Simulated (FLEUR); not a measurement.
# Collinear magnetic orders of NiI2 with FLEUR, part 2 of 2

A self-consistent run ends on one state, which hangs on the start. Several orders of NiI2 are started in FLEUR and their energies compared.

FLEUR MaX-R8.1; PBE with U = 6 eV on Ni d; all-electron FLAPW, Dirac cores, scalar-relativistic bands.

So far. Step 2 (Run 1 (ferro +)): After 32 cycles the largest moment stands at 1.58 μB.

The database entry behind the starting cell differs from later determinations by our own check (c about 0.7 % short), so it need not match the best structure at ambient conditions.

**3. Run 2 (antiferro q=(0,0,1/2) +-)**

Reversing part of the moments tests the sign of the couplings between them.

The cell is doubled to 6 atoms to hold this order. The mesh is halved along the doubled vector, so that both cells sample the same points. The k list default-1 (kpts.xml, not shown) is a Γ-centred 8×8×4 mesh.

Contents of inp.xml:

```
<?xml version="1.0" encoding="UTF-8" standalone="no"?>
<fleurInput fleurInputVersion="0.39">
   <comment>
      NiI2
   </comment>
   <calculationSetup>
      <cutoffs Kmax="3.6" Gmax="10.8" GmaxXC="10.8" numbands="0"/>
      <scfLoop itmax="120" minDistance="0.0001" maxIterBroyd="15" imix="Anderson" alpha="0.05" precondParam="0.0" spinf="2.0" sdNocoIR="T"/>
      <coreElectrons ctail="T" frcor="F" kcrel="0" coretail_lmax="0"/>
      <xcFunctional name="pbe" relativisticCorrections="F"/>
      <magnetism jspins="2"/>
      <soc l_soc="F" theta="0.0" phi="0.0" spav="F"/>
      <expertModes spex="0" secvar="F"/>
      <geometryOptimization l_f="F" forcealpha="1.0" forcemix="BFGS" epsdisp="0.00001" epsforce="0.00001"/>
      <ldaU l_linMix="F" mixParam="0.05" spinf="1.0"/>
   </calculationSetup>
   <cell>
      <bzIntegration valenceElectrons="104.0" mode="hist" fermiSmearingEnergy="0.00183747">
         <kPointListSelection listName="default-1"/>
         <xi:include xmlns:xi="http://www.w3.org/2001/XInclude" href="kpts.xml"> </xi:include>
      </bzIntegration>
      <xi:include xmlns:xi="http://www.w3.org/2001/XInclude" href="sym.xml"> </xi:include>
      <bulkLattice scale="1.0">
         <bravaisMatrix>
            <row-1>    3.6878005321568996     2.1291526299139196    12.3903042903569904</row-1>
            <row-2>   -3.6878005321568996     2.1291526299139196    12.3903042903569904</row-2>
            <row-3>    0.0000000000000000    -8.5166105196556785    24.7806085807139809</row-3>
         </bravaisMatrix>
      </bulkLattice>
   </cell>
   <atomSpecies>
      <species name="Nickel (Ni2.001" element="Ni" atomicNumber="28">
         <mtSphere radius="2.57" gridPoints="849" logIncrement="0.015"/>
         <atomicCutoffs lmax="10" lnonsphr="8"/>
         <electronConfig flipSpins="F">
            <coreConfig>(1s1/2) (2s1/2) (2p1/2) (2p3/2)</coreConfig>
            <valenceConfig>(3s1/2) (3p1/2) (3p3/2) (4s1/2) (3d3/2) (3d5/2)</valenceConfig>
            <stateOccupation state="(3d3/2)" spinUp="2.0" spinDown="1.2"/>
            <stateOccupation state="(3d5/2)" spinUp="3.0" spinDown="1.8"/>
         </electronConfig>
         <energyParameters s="4" p="4" d="3" f="4"/>
         <ldaU l="2" U="6.0" J="0.0" l_amf="F"/>
         <lo type="SCLO" l="0" n="3" eDeriv="0"/>
         <lo type="SCLO" l="1" n="3" eDeriv="0"/>
      </species>
      <species name="Nickel (Ni-2.001" element="Ni" atomicNumber="28">
         <mtSphere radius="2.57" gridPoints="849" logIncrement="0.015"/>
         <atomicCutoffs lmax="10" lnonsphr="8"/>
         <electronConfig flipSpins="F">
            <coreConfig>(1s1/2) (2s1/2) (2p1/2) (2p3/2)</coreConfig>
            <valenceConfig>(3s1/2) (3p1/2) (3p3/2) (4s1/2) (3d3/2) (3d5/2)</valenceConfig>
            <stateOccupation state="(3d3/2)" spinUp="1.2" spinDown="2.0"/>
            <stateOccupation state="(3d5/2)" spinUp="1.8" spinDown="3.0"/>
         </electronConfig>
         <energyParameters s="4" p="4" d="3" f="4"/>
         <ldaU l="2" U="6.0" J="0.0" l_amf="F"/>
         <lo type="SCLO" l="0" n="3" eDeriv="0"/>
         <lo type="SCLO" l="1" n="3" eDeriv="0"/>
      </species>
      <species name="Iodine (I)" element="I" atomicNumber="53">
         <mtSphere radius="2.57" gridPoints="849" logIncrement="0.015"/>
         <atomicCutoffs lmax="10" lnonsphr="8"/>
         <electronConfig flipSpins="F">
            <coreConfig>(1s1/2) (2s1/2) (2p1/2) (2p3/2) (3s1/2) (3p1/2) (3p3/2) (4s1/2) (3d3/2) (3d5/2) (4p1/2) (4p3/2)</coreConfig>
            <valenceConfig>(5s1/2) (4d3/2) (4d5/2) (5p1/2) (5p3/2)</valenceConfig>
            <stateOccupation state="(5p1/2)" spinUp="0.833333" spinDown="0.833333"/>
            <stateOccupation state="(5p3/2)" spinUp="1.666667" spinDown="1.666667"/>
         </electronConfig>
         <energyParameters s="5" p="5" d="5" f="4"/>
         <lo type="SCLO" l="2" n="4" eDeriv="0"/>
      </species>
   </atomSpecies>
   <atomGroups>
      <atomGroup species="Nickel (Ni2.001">
         <relPos label="                   1">.0000000000 .0000000000 .0000000000</relPos>
         <force calculate="T" relaxXYZ="TTT"/>
      </atomGroup>
      <atomGroup species="Nickel (Ni-2.001">
         <relPos label="                   2">.0000000000 .0000000000 1.000/2.000</relPos>
         <force calculate="T" relaxXYZ="TTT"/>
      </atomGroup>
      <atomGroup species="Iodine (I)">
         <relPos label="                   3">1.000/4.000 1.000/4.000 1.000/8.000</relPos>
         <relPos label="                   6">-1.000/4.000 -1.000/4.000 -1.000/8.000</relPos>
         <force calculate="T" relaxXYZ="TTT"/>
      </atomGroup>
      <atomGroup species="Iodine (I)">
         <relPos label="                   4">1.000/4.000 1.000/4.000 -3.000/8.000</relPos>
         <relPos label="                   5">-1.000/4.000 -1.000/4.000 3.000/8.000</relPos>
         <force calculate="T" relaxXYZ="TTT"/>
      </atomGroup>
   </atomGroups>
   <output dos="F" band="F" slice="F">
      <bandDOS minEnergy="-.5*Htr" maxEnergy="0.5*Htr" sigma="0.015" storeEVData="T"/>
      <plotting iplot="0" polar="F">
         <plot TwoD="T" vec1="  1.0  0.0  0.0" vec2="  0.0  1.0  0.0" vec3="  0.0  0.0  1.0" zero="  0.0  0.0  0.0" file="plot"/>
      </plotting>
      <moessbauerParams electricFieldGradient="F" isomerShift="F" coreHyperfine="F" valenceHyperfine="F"/>
   </output>
</fleurInput>
```

Contents of crystal.txt:

```
NiI2
&input film=F cartesian=F /
1.95150000000  1.12669905030  6.55666666670
-1.95150000000  1.12669905030  6.55666666670
0.00000000000  -4.50679620120  13.11333333340
1.8897261246
1.0 1.0 1.0

6
28 0.00000000000  0.00000000000  0.00000000000 : 2.001
28 0.00000000000  0.00000000000  0.50000000000 : -2.001
53 0.25000000000  0.25000000000  0.12500000000
53 0.25000000000  0.25000000000  0.62500000000
53 0.75000000000  0.75000000000  0.37500000000
53 0.75000000000  0.75000000000  0.87500000000

&kpt div1=8 div2=8 div3=4 gamma=T /
```

Launch:

```console
$ OMP_NUM_THREADS=1 inpgen -f crystal.txt > inpgen.log  # inp.xml is then edited as shown
$ OMP_NUM_THREADS=1 mpirun -n 4 fleur_MPI > fleur.log
```

The program printed:

```text
[banner, memory and clock lines left out]
Welcome to FLEUR        (www.flapw.de)
      MaX-Release 8.1          (www.max-centre.eu)

 ========== k-point set info ==========
 Selected k-point list: default-1
 k-point list type: mesh
 0 x 0 x 0
 Number of k points: 80

 ------------Calculation Setup---------------------------
 Number of PE/node        :            4
 Number of OMP-threads    :            1
 k-points in parallel     :            4
 pe's per k-point         :            1
 No of k-point loops      :           20
 Eigenvalue solver        :       lapack
 Number of basis functions:         1003
 Approximate size of matrices (H+S) per k-point:         0.015 GB
 no density matrix found ... skipping LDA+U
 Reset of history
 Iteration:     1   Distance:      24.09785190 me/bohr^3
 Iteration:     2   Distance:      24.31818912 me/bohr^3
 Iteration:     3   Distance:      19.54111738 me/bohr^3
 Iteration:     4   Distance:      13.85358206 me/bohr^3
 Iteration:     5   Distance:      16.93479760 me/bohr^3
 Iteration:     6   Distance:      10.58477143 me/bohr^3
 Iteration:     7   Distance:      10.52305854 me/bohr^3
 Iteration:     8   Distance:       8.90548172 me/bohr^3
 Iteration:     9   Distance:       6.91220856 me/bohr^3
 Iteration:    10   Distance:       6.22191558 me/bohr^3
[... 24 iterations left out ...]
 Iteration:    35   Distance:       0.00107504 me/bohr^3
 Iteration:    36   Distance:       0.00045256 me/bohr^3
 Iteration:    37   Distance:       0.00024689 me/bohr^3
 Iteration:    38   Distance:       0.00020625 me/bohr^3
 Iteration:    39   Distance:       0.00017357 me/bohr^3
 Iteration:    40   Distance:       0.00036081 me/bohr^3
 Iteration:    41   Distance:       0.00044942 me/bohr^3
 Iteration:    42   Distance:       0.00030645 me/bohr^3
 Iteration:    43   Distance:       0.00030893 me/bohr^3
 Iteration:    44   Distance:       0.00004891 me/bohr^3

 ********************************************************************
 Run finished successfully
 Stop message:
   all done
 ********************************************************************

--- out.xml (last complete iteration) ---
<iteration numberForCurrentRun="   44" overallNumber="   44">
         [... left out ...]
         <bandgap value="1.4896229867" units="eV"/>
         <sumValenceSingleParticleEnergies value="-98.9681987486" units="Htr"/>
         <FermiEnergy value="0.1741695783" units="Htr"/>
         <valenceDensity>
            <mtCharges spin="1">
               <mtCharge atomType="1" total="9.3812258" s="1.2207709" p="3.2145970" d="4.9272564" f="0.0149902"/>
               <mtCharge atomType="2" total="7.8050749" s="1.2118629" p="3.2111137" d="3.3636378" f="0.0149872"/>
               <mtCharge atomType="3" total="7.4580716" s="0.8189698" p="1.6241836" d="5.0097620" f="0.0041133"/>
               <mtCharge atomType="4" total="7.4092445" s="0.8176407" p="1.5772724" d="5.0093434" f="0.0039858"/>
            </mtCharges>
            <mtCharges spin="2">
               <mtCharge atomType="1" total="7.8050749" s="1.2118629" p="3.2111137" d="3.3636378" f="0.0149872"/>
               <mtCharge atomType="2" total="9.3812258" s="1.2207709" p="3.2145970" d="4.9272564" f="0.0149902"/>
               <mtCharge atomType="3" total="7.4092445" s="0.8176407" p="1.5772724" d="5.0093434" f="0.0039858"/>
               <mtCharge atomType="4" total="7.4580716" s="0.8189698" p="1.6241836" d="5.0097620" f="0.0041133"/>
            </mtCharges>
            <spinDependentCharge spin="1" total="52.0000000" interstitial="5.0790672" mtSpheres="46.9209328"/>
            <spinDependentCharge spin="2" total="52.0000000" interstitial="5.0790672" mtSpheres="46.9209328"/>
            <totalCharge value="104.0000000001"/>
         </valenceDensity>
         [... left out ...]
         <magneticMomentsInMTSpheres units="muBohr">
            <globalMagMoment atomType="1" vec="0.00000   0.00000   1.57615"/>
            <localMagMoment atomType="1" vec="0.00000   0.00000   1.57615"/>
            <globalMagMoment atomType="2" vec="0.00000   0.00000  -1.57615"/>
            <localMagMoment atomType="2" vec="0.00000   0.00000  -1.57615"/>
            <globalMagMoment atomType="3" vec="0.00000   0.00000   0.04883"/>
            <localMagMoment atomType="3" vec="0.00000   0.00000   0.04883"/>
            <globalMagMoment atomType="4" vec="0.00000   0.00000  -0.04883"/>
            <localMagMoment atomType="4" vec="0.00000   0.00000  -0.04883"/>
         </magneticMomentsInMTSpheres>
         [... left out ...]
         <totalEnergy value="   -31517.8122421231" units="Htr">
            <sumOfEigenvalues value="   -19096.6577543774">
               <coreElectrons value="-18997.6895556288"/>
               <valenceElectrons value="-98.9681987486"/>
            </sumOfEigenvalues>
            <densityCoulombPotentialIntegral value="-51254.8643991514"/>
            <densityEffectivePotentialIntegral value="-52368.8163318397"/>
            <chargeDenXCDenIntegral value="-853.9372959591"/>
            <FockExchangeEnergyValence value="0.0000000000"/>
            <FockExchangeEnergyCore value="0.0000000000"/>
         [... left out ...]
            <dftUCorrection value="-1.7148557539"/>
            <tkbTimesEntropy value="0.0000000000"/>
            <freeEnergy value="-31517.8122421231"/>
            <extrapolationTo0K value="-31517.8122421231"/>
         </totalEnergy>
         [... left out ...]
         <ldaUDensityMatrixConvergence>
            <distance spin="1" distance="0.000009"/>
            <distance spin="2" distance="0.000009"/>
         </ldaUDensityMatrixConvergence>
         <densityConvergence units="me/bohr^3">
            <chargeDensity spin="1" distance="0.0000341135"/>
            <chargeDensity spin="2" distance="0.0000341145"/>
            <overallChargeDensity distance="0.0000489104"/>
            <spinDensity distance="0.0000475693"/>
         </densityConvergence>
      </iteration>
```

Run time: 17 min. Hardware: 4 MPI ranks of Intel Xeon Platinum 8375C at 2.90GHz (Ice Lake), shared host; peak memory 0.84 GiB.

Spin moment in the muffin-tin sphere by atom:

```csv
atom,spin moment in the muffin-tin sphere (μB)
Ni1,1.58
Ni2,-1.58
I3,0.05
I4,-0.05
I5,-0.05
I6,0.05
```

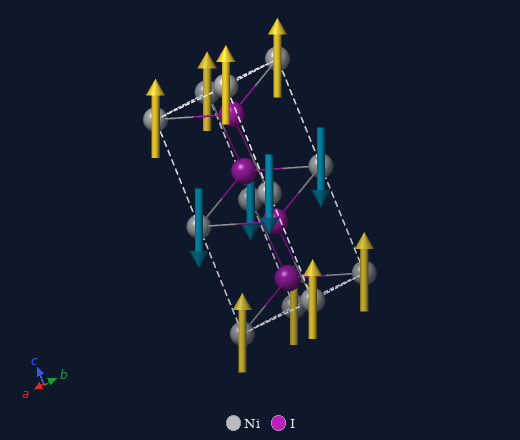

Spin moment in the muffin-tin sphere as arrows, the longest 1.58 μB. Up and down stand for the sign. Arrows give size and sign along the axis of quantisation, drawn up and down the page. The two directions have two colours. Bonds to atoms that aren't drawn are left out. Some periodic images of atoms are drawn too.

Read from the output:

* free energy: -857643.3625 eV
* program's band gap on this mesh (in a metal only a level spacing): 1.490 eV
* magnetization: 0 μB
* final state: antiferromagnetic

It lies 0.929 meV a seeded atom over the first start, and its largest moment is 1.58 μB against 1.58 μB.

**4. Run 3 (no spin polarisation)**

A spinless run shows what the cell costs with no moments; under a U that can hold a penalty on part-filled orbitals beside the lost exchange.

The k list default-1 (kpts.xml, not shown) is a Γ-centred 8×8×8 mesh.

Contents of inp.xml:

```
<?xml version="1.0" encoding="UTF-8" standalone="no"?>
<fleurInput fleurInputVersion="0.39">
   <comment>
      NiI2
   </comment>
   <calculationSetup>
      <cutoffs Kmax="3.6" Gmax="10.8" GmaxXC="10.8" numbands="0"/>
      <scfLoop itmax="120" minDistance="0.0001" maxIterBroyd="15" imix="Anderson" alpha="0.05" precondParam="0.0" spinf="2.0" sdNocoIR="T"/>
      <coreElectrons ctail="T" frcor="F" kcrel="0" coretail_lmax="0"/>
      <xcFunctional name="pbe" relativisticCorrections="F"/>
      <magnetism jspins="1"/>
      <soc l_soc="F" theta="0.0" phi="0.0" spav="F"/>
      <expertModes spex="0" secvar="F"/>
      <geometryOptimization l_f="F" forcealpha="1.0" forcemix="BFGS" epsdisp="0.00001" epsforce="0.00001"/>
      <ldaU l_linMix="F" mixParam="0.05" spinf="1.0"/>
   </calculationSetup>
   <cell>
      <bzIntegration valenceElectrons="52.0" mode="hist" fermiSmearingEnergy="0.00183747">
         <kPointListSelection listName="default-1"/>
         <xi:include xmlns:xi="http://www.w3.org/2001/XInclude" href="kpts.xml"> </xi:include>
      </bzIntegration>
      <xi:include xmlns:xi="http://www.w3.org/2001/XInclude" href="sym.xml"> </xi:include>
      <bulkLattice scale="1.0">
         <bravaisMatrix>
            <row-1>    3.6878005321191054     2.1291526299328165    12.3903042903569904</row-1>
            <row-2>   -3.6878005321191054     2.1291526299328165    12.3903042903569904</row-2>
            <row-3>    0.0000000000000000    -4.2583052598656330    12.3903042903569904</row-3>
         </bravaisMatrix>
      </bulkLattice>
   </cell>
   <atomSpecies>
      <species name="Nickel (Ni)" element="Ni" atomicNumber="28">
         <mtSphere radius="2.57" gridPoints="849" logIncrement="0.015"/>
         <atomicCutoffs lmax="10" lnonsphr="8"/>
         <electronConfig flipSpins="F">
            <coreConfig>(1s1/2) (2s1/2) (2p1/2) (2p3/2)</coreConfig>
            <valenceConfig>(3s1/2) (3p1/2) (3p3/2) (4s1/2) (3d3/2) (3d5/2)</valenceConfig>
            <stateOccupation state="(3d3/2)" spinUp="1.600000" spinDown="1.600000"/>
            <stateOccupation state="(3d5/2)" spinUp="2.400000" spinDown="2.400000"/>
         </electronConfig>
         <energyParameters s="4" p="4" d="3" f="4"/>
         <ldaU l="2" U="6.0" J="0.0" l_amf="F"/>
         <lo type="SCLO" l="0" n="3" eDeriv="0"/>
         <lo type="SCLO" l="1" n="3" eDeriv="0"/>
      </species>
      <species name="Iodine (I)" element="I" atomicNumber="53">
         <mtSphere radius="2.57" gridPoints="849" logIncrement="0.015"/>
         <atomicCutoffs lmax="10" lnonsphr="8"/>
         <electronConfig flipSpins="F">
            <coreConfig>(1s1/2) (2s1/2) (2p1/2) (2p3/2) (3s1/2) (3p1/2) (3p3/2) (4s1/2) (3d3/2) (3d5/2) (4p1/2) (4p3/2)</coreConfig>
            <valenceConfig>(5s1/2) (4d3/2) (4d5/2) (5p1/2) (5p3/2)</valenceConfig>
            <stateOccupation state="(5p1/2)" spinUp="0.833333" spinDown="0.833333"/>
            <stateOccupation state="(5p3/2)" spinUp="1.666667" spinDown="1.666667"/>
         </electronConfig>
         <energyParameters s="5" p="5" d="5" f="4"/>
         <lo type="SCLO" l="2" n="4" eDeriv="0"/>
      </species>
   </atomSpecies>
   <atomGroups>
      <atomGroup species="Nickel (Ni)">
         <relPos label="                   1">.0000000000 .0000000000 .0000000000</relPos>
         <force calculate="T" relaxXYZ="TTT"/>
      </atomGroup>
      <atomGroup species="Iodine (I)">
         <relPos label="                   2">1.000/4.000 1.000/4.000 1.000/4.000</relPos>
         <relPos label="                   3">-1.000/4.000 -1.000/4.000 -1.000/4.000</relPos>
         <force calculate="T" relaxXYZ="TTT"/>
      </atomGroup>
   </atomGroups>
   <output dos="F" band="F" slice="F">
      <bandDOS minEnergy="-.5*Htr" maxEnergy="0.5*Htr" sigma="0.015" storeEVData="T"/>
      <plotting iplot="0" polar="F">
         <plot TwoD="T" vec1="  1.0  0.0  0.0" vec2="  0.0  1.0  0.0" vec3="  0.0  0.0  1.0" zero="  0.0  0.0  0.0" file="plot"/>
      </plotting>
      <moessbauerParams electricFieldGradient="F" isomerShift="F" coreHyperfine="F" valenceHyperfine="F"/>
   </output>
</fleurInput>
```

Contents of crystal.txt:

```
NiI2
&input film=F cartesian=F /
1.95149999998  1.12669905031  6.55666666670
-1.95149999998  1.12669905031  6.55666666670
0.00000000000  -2.25339810062  6.55666666670
1.8897261246
1.0 1.0 1.0

3
28 0.00000000000  0.00000000000  0.00000000000
53 0.25000000000  0.25000000000  0.25000000000
53 0.75000000000  0.75000000000  0.75000000000

&kpt div1=8 div2=8 div3=8 gamma=T /
```

The program printed:

```text
[banner, memory and clock lines left out]
Welcome to FLEUR        (www.flapw.de)
      MaX-Release 8.1          (www.max-centre.eu)

 ========== k-point set info ==========
 Selected k-point list: default-1
 k-point list type: mesh
 0 x 0 x 0
 Number of k points: 68

 [... set-up left out ...]
 no density matrix found ... skipping LDA+U
 Reset of history
 Iteration:     1   Distance:      22.85467779 me/bohr^3
 Iteration:     2   Distance:      21.33560602 me/bohr^3
 Iteration:     3   Distance:      14.59381205 me/bohr^3
 Iteration:     4   Distance:       8.21849786 me/bohr^3
[...]
<sumOfEigenvalues value="    -9547.5921807388">
               <coreElectrons value="-9499.3142888818"/>
               <valenceElectrons value="-48.2778918571"/>
            </sumOfEigenvalues>
         [... left out ...]
            <freeEnergy value="-15758.8461430956"/>
            <extrapolationTo0K value="-15758.8453135964"/>
         </totalEnergy>
         [... left out ...]
         <ldaUDensityMatrixConvergence>
            <distance spin="1" distance="0.000001"/>
         </ldaUDensityMatrixConvergence>
         <densityConvergence units="me/bohr^3">
            <chargeDensity spin="1" distance="0.0000577216"/>
         </densityConvergence>
      </iteration>
```

It took 57 s on 4 MPI ranks; peak memory 0.3 GiB; 3.8 min of CPU time.

Read from the output:

- free energy: -428820.0492 eV
- program's band gap on this mesh (in a metal only a level spacing): 0.006909 eV
- final state: non-magnetic (no spin polarisation)

It lies 1633 meV a seeded atom over the first start.

**5. The states side by side**

Free energies are divided by the number of seeded atoms, so that cells of unlike size compare. Wavevectors q in the names are fractions of the primitive cell's reciprocal vectors.

Orders:

```csv
start,final state,typed order kept,energy over the lowest (meV a seeded atom),largest sphere moment (μB),net moment (μB a primitive cell),mesh matched,CPU time (s)
ferro +,ferromagnetic,yes,0,1.577,2,yes,530.5
"antiferro q=(0,0,1/2) +-",antiferromagnetic,yes,0.9285,1.576,0,yes,3995
no spin polarisation,non-magnetic,-,1633,0,0,yes,228.6
```

**6. Summary of results**

```yaml
lowest_state_found: ferromagnetic (typed ferro +)
largest_site_spin_moment: 1.58 μB
next_finished_state: antiferromagnetic, 0.929 meV a seeded atom higher
spinless_run_over_the_lowest_under_a_u_no_clean_measure_of_the_moments: 1633 meV a seeded atom
```

**Reading.** The lowest state found is ferromagnetic, reached from the start ferro +, with moments up to 1.58 μB. The two lowest states lie so close that the mesh, the functional or spin–orbit coupling could swap them. Under a U a spinless run can be left with part-filled orbitals, which the U penalises, or fall into a low-spin state, so its energy is no clean measure of what the moments gain. This is the lowest of 3 finished starts, no proof of the ground state.

[Logs and program files are shortened in this print: banners, set-up blocks, solver, clock and traceback lines can be left out without a mark of their own.]

[Logs are printed without paths, hosts, clocks, repeated set-up lines and the standing remarks that a program may print on its own settings, such as how far it seeks lower states.]

[Hosts, paths, dates, database ids (printed as entryN), source tags and the programs' standing remarks are cut or masked in the printed files.]

[Where a cell is said to come from a database of computed structures, the database is the Materials Project.]
